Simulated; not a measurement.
KCdF$_{3}$: dielectric-response calculation

System: KCdF$_{3}$ (5 atoms in the cell).
Method: DFT, r2SCAN, plane waves, PAW, no spin polarisation.

The structure derives from a Materials Project entry. The geometry comes from this level: r2SCAN. Figures and captions count atoms from 1; the log counts them from 0 in places.

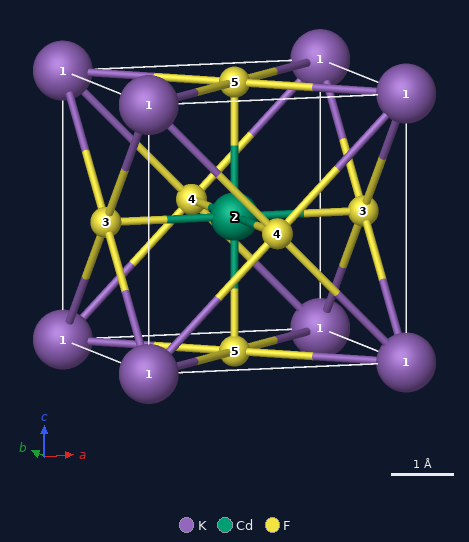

Fig. 1: The structure (ball-and-stick view of the cell of the calculation, seen slightly off an axis; atoms are numbered from 1 in the order of the input). An atom can appear more than once, as a periodic image.

### The input
```yaml
crystal:
  lattice:
    - [4.3856826604, 0.0, 0.0]
    - [0.0, 4.3856826604, 0.0]
    - [0.0, 0.0, 4.3856826604]
  atoms:
    - { symbol: K, position: [0.0, 0.0, 0.0] }
    - { symbol: Cd, position: [0.5, 0.5, 0.5] }
    - { symbol: F, position: [0.0, 0.5, 0.5] }
    - { symbol: F, position: [0.5, 0.0, 0.5] }
    - { symbol: F, position: [0.5, 0.5, 0.0] }
kpoints:
  mp_grid: { grid: [6, 6, 6] }
hamiltonian:
  xc: r2scan
scf:
  occupations: { method: fixed }
dielectric: {}
```

Hardware: 4 threads of Arm Neoverse V1, 24 GiB of memory available, shared host.

Launch command:
```bash
dft run input.yaml --threads 4 --pin off --max-ram 5529MiB --backend cpu --events-out ev --progress --plain --runs-dir out
```

### The program's output
```
Engine: dft, aarch64-unknown-linux-gnu
Pseudopotentials: kind: paw
Pseudopotential: K, paw, valence charge 9, recommended cutoff 500 eV (meta_gga), K.paw
Pseudopotential: Cd, paw, valence charge 20, recommended cutoff 500 eV (meta_gga), Cd.paw
Pseudopotential: F, paw, valence charge 7, recommended cutoff 500 eV (meta_gga), F.paw
Functional definition: r2SCAN
  parameter k0 = 0.174
  parameter k1 = 0.065
  parameter a1 = 4.9479
  exchange = r2scan_x(k0 = k0, k1 = k1, a1 = a1)
  correlation = r2scan_c
Crystal: 5 atoms, lattice volume = 84.355 Å³
Basis set: ecut = 500 eV, 2103 PW (Γ), exchange–correlation on 128×128×128 points (64 copies of the dense FFT grid, shifted against one another)
Bands: 30, of which v1, the nominal top of the filled ones, is band 25 counted from 1 (24 counted from 0)
Symmetry: 48 space group operations
k-points: 40 of 216 (irreducible under 8 space group operations, time reversal used)
Non-local potential: K, projectors of the file, l = 0: 3, l = 1: 2, l = 2: 2
Non-local potential: Cd, projectors of the file, l = 0: 3, l = 1: 2, l = 2: 2, l = 3: 1
Non-local potential: F, projectors of the file, l = 0: 2, l = 1: 2, l = 2: 1
PAW form: soft (Blöchl's): semilocal exchange-correlation on the pseudo side does not see the compensation charge
PAW frozen core: K, regenerated for the run's functional (the file was generated under x = pbe(κ = 0.804, μ = 0.2195149727645171), c = pbe(β = 0.06672455060314922))
PAW frozen core: Cd, regenerated for the run's functional (the file was generated under x = pbe(κ = 0.804, μ = 0.2195149727645171), c = pbe(β = 0.06672455060314922))
PAW frozen core: F, regenerated for the run's functional (the file was generated under x = pbe(κ = 0.804, μ = 0.2195149727645171), c = pbe(β = 0.06672455060314922))
PAW one-centre angular grid: K, 302 points (default); XC on 160 Gauss nodes
PAW one-centre angular grid: Cd, 590 points (default); XC on 160 Gauss nodes
PAW one-centre angular grid: F, 302 points (default); XC on 160 Gauss nodes
Initial density: superposition of atomic densities (neutral atoms: chi_scale 0, normalization atom), corrected by the library's trained network
Initial wavefunctions: pseudopotential atomic-orbital guess
Functional: x = r2scan, c = r2scan; τ floored in thin density (d = 2e-4 eV/Å³)
SCF iter   1: F=—  HF=-12244.559191 eV  |F-HF|=—  |Δ(HF+E_count)|=         —  Δρ=8.71e-3  dr2=5.04e-2  dr2_τ=9.98e-2  ethr=1.77e-3  ⟨swp⟩=4.7  Hψ=4238  notcnv=0  defer=90
preconditioner: auto → Resta (q_TF=auto, 2.501 Å⁻¹)  ε∞=3.2  [insulator: Δε(μ)=3.980 eV  Ē_g=17.678 eV  n_scr=26 (ndim 8)  ℏωp=26.2 eV  f_vac=0.163  ε∞_Penn≈3.2]
SCF iter   2: F=—  HF=-12244.626722 eV  |F-HF|=—  |Δ(HF+E_count)|=   6.75e-2  Δρ=4.08e-3  dr2=5.78e-3  dr2_τ=1.61e-3  ethr=1.01e-4  ⟨swp⟩=3.0  Hψ=2522  notcnv=0  defer=108
SCF iter   3: F=—  HF=-12244.626879 eV  |F-HF|=—  |Δ(HF+E_count)|=   1.58e-4  Δρ=1.58e-3  dr2=1.26e-3  dr2_τ=2.01e-4  ethr=1.16e-5  ⟨swp⟩=2.1  Hψ=1261  notcnv=0  defer=110
SCF iter   4: F=—  HF=-12244.626690 eV  |F-HF|=—  |Δ(HF+E_count)|=   1.90e-4  Δρ=2.46e-4  dr2=3.37e-5  dr2_τ=5.71e-6  ethr=2.51e-6  ⟨swp⟩=2.1  Hψ=1821  notcnv=0  defer=110
SCF iter   5: F=—  HF=-12244.626701 eV  |F-HF|=—  |Δ(HF+E_count)|=   1.15e-5  Δρ=6.25e-5  dr2=2.96e-6  dr2_τ=3.27e-7  ethr=6.74e-8  ⟨swp⟩=2.1  Hψ=1955  notcnv=0  defer=90
SCF iter   6: F=—  HF=-12244.626701 eV  |F-HF|=—  |Δ(HF+E_count)|=   1.17e-7  Δρ=1.38e-5  dr2=1.89e-7  dr2_τ=2.81e-8  ethr=5.91e-9  ⟨swp⟩=2.0  Hψ=2101  notcnv=0  defer=45
SCF iter   7: F=—  HF=-12244.626701 eV  |F-HF|=—  |Δ(HF+E_count)|=   1.08e-7  Δρ=3.60e-6  dr2=1.08e-8  dr2_τ=8.65e-10  ethr=3.78e-10  ⟨swp⟩=2.0  Hψ=1964  notcnv=0  defer=45
SCF iter   8: F=—  HF=-12244.626701 eV  |F-HF|=—  |Δ(HF+E_count)|=   5.57e-9  Δρ=9.54e-7  dr2=5.94e-10  dr2_τ=7.35e-11  ethr=2.16e-11  ⟨swp⟩=2.0  Hψ=1960  notcnv=0  defer=45
SCF iter   9: F=-12244.626701 eV  HF=-12244.626701 eV  |F-HF|=7.28e-12  |Δ(HF+E_count)|=  2.36e-10  Δρ=1.48e-7  dr2=1.68e-11  dr2_τ=8.76e-13  ethr=1.00e-12  ⟨swp⟩=8.4  Hψ=4382  notcnv=0
SCF 1 converged in 9 iterations: F = -12244.626701 eV  dr2 = 1.68e-11
  greatest PAW one-centre occupation: 1.003 electrons in one spin orbital (limit 2), on the Cd atom at site 1 (counted from 0), in its partial waves of l = 1
DFPT response loops at Γ: preconditioner auto → none (the input reference at scf.mixing.eps_inf says where Resta's filter doesn't serve); β = 0.50; Broyden in place of MSR1
SCF converged after 9 iterations
Free energy (F): -12244.626701 eV
Harris-Foulkes:  -12244.626701 eV  (|F-HF|=7.28e-12)
Internal energy: -12244.626701 eV  (E = F + TS)
E sigma→0 (E₀):  -12244.626701 eV
Fermi energy:    3.567956 eV
--- Per-component energies (eV) ---
  E_band       = -745.705649
  E_kinetic    = 1384.676276
  E_local      = -6481.429502  (includes V_loc(G=0)·N_el)
  E_nonlocal   = 269.363623
  E_hartree    = 2804.108039
  E_xc         = -540.127023
  E_vxc        = -781.027498  (∫ρ·V_xc dr)
  E_paw        = -5506.338078  (= ΣΔE_a)
  E_vpaw       = -799.821559  (= ΣTr[D̂ρ^β])
  E_aug_tail   = 0.003129  (compensation charges beyond the density's cutoff)
  E_vtau       = 54.313964  (kinetic-family band-sum trace: ∫τ·v_τ [+ j·A + Jᵃ·Aᵃ] dr)
  E_ewald      = -4174.028036
  E_core_change = -0.855130  (= ΣΔE_core)
  E_smearing   = -0.000000  (= −TS)
  E_closure    = -0.000000  (closes the sum)
  Σ components = -12244.626701   (vs F -12244.626701, Δ=0.00e0)
--- Band table (eV; the first three rows and the last of 40) ---
  k-point 0: bands = ["-97.9657", "-58.1811", "-58.1811", "-58.1811", "-25.1402", "-18.6125", "-18.3320", "-18.3320", "-7.8336", "-7.8336", "-7.8336", "-1.5382", "-1.5382", "-1.5382", "-1.0766", "-1.0766", "0.1225", "0.1225", "0.1225", "1.6287", "1.6287", "1.6287", "1.7115", "1.7115", "1.7115", "7.4038", "12.4324", "12.4324", "13.1309", "14.6450"]
  k-point 1: bands = ["-97.9657", "-58.1812", "-58.1811", "-58.1811", "-25.1389", "-18.5924", "-18.3352", "-18.3314", "-7.8384", "-7.8303", "-7.8303", "-1.7218", "-1.5976", "-1.5976", "-1.5374", "-1.0763", "0.1622", "0.1622", "0.6511", "1.5966", "1.6434", "1.6434", "1.6918", "1.7288", "1.7288", "7.8484", "12.4784", "12.6028", "13.2724", "14.5497"]
  k-point 2: bands = ["-97.9657", "-58.1813", "-58.1811", "-58.1811", "-25.1362", "-18.5510", "-18.3421", "-18.3301", "-7.8479", "-7.8237", "-7.8237", "-2.4775", "-1.7053", "-1.7053", "-1.5359", "-1.0757", "0.2265", "0.2265", "1.0238", "1.5338", "1.6423", "1.6423", "1.7984", "1.7984", "1.8065", "8.9673", "11.9550", "12.9649", "14.1493", "14.3915"]
  k-point 39: bands = ["-97.9657", "-58.1814", "-58.1814", "-58.1814", "-25.1273", "-18.3436", "-18.3436", "-18.3436", "-7.9004", "-7.9004", "-7.9004", "-2.9805", "-2.9805", "-1.9908", "-1.9908", "-1.9908", "-1.4882", "1.5849", "1.5849", "1.5849", "2.0477", "2.0477", "2.0477", "3.5680", "3.5680", "12.0785", "12.0785", "12.0785", "13.3242", "14.7641"]
--- Dielectric response (ions clamped): 1 representative field direction + reference, on 40 of 216 k-points (Σ response iterations 8) ---
  k mesh reduced under 8 symmetry operations, with k and −k counted as one. Each operation leaves every solved perturbation unchanged. A smaller set is not considered because the run solves the response to a homogeneous field
  ε∞ (high-frequency dielectric tensor):
        2.198938     0.000000    -0.000000
       -0.000000     2.198938     0.000000
        0.000000     0.000000     2.198938
  Born effective charges Z* (e; rows j = field, columns β = displacement):
    site 0:
         1.17929    0.00000    0.00000
        -0.00000    1.17929    0.00000
         0.00000    0.00000    1.17929
    site 1:
         2.30139   -0.00000   -0.00000
         0.00000    2.30139    0.00000
         0.00000    0.00000    2.30139
    site 2:
        -1.73252    0.00000    0.00000
        -0.00000   -0.87408    0.00000
         0.00000    0.00000   -0.87408
    site 3:
        -0.87408    0.00000    0.00000
        -0.00000   -1.73252    0.00000
         0.00000    0.00000   -0.87408
    site 4:
        -0.87408    0.00000    0.00000
        -0.00000   -0.87408    0.00000
         0.00000    0.00000   -1.73252
  Z* charge neutrality: 2.184e-4 e pre-enforcement
  k-mesh period / interband length: 26.3 Å / 0.96 Å = 27.28 at k = (0.0000, 0.0000, 0.0000), direct gap 5.692 eV — 14 or more, which is no proof of convergence
```

### Key numbers

| quantity | value |
| --- | --- |
| outcome | converged |
| space group (tolerance 0.01 Å) | Pm-3m (221) |
| electrons treated | 50 |
| free energy | −12244.6267 eV |
| Fermi energy | 3.568 eV |
| gap on the k-point mesh | 3.84 eV |
| ε∞ (xx, yy, zz) | 2.20, 2.20, 2.20 |
| Born charges (mean of the diagonal) | Cd2 (2.30 e); K1 (1.18 e); all 3 F atoms (−1.16 e) |
| wall time | 20 s (CPU time 77 s) |
| peak memory | 1.1 GiB |
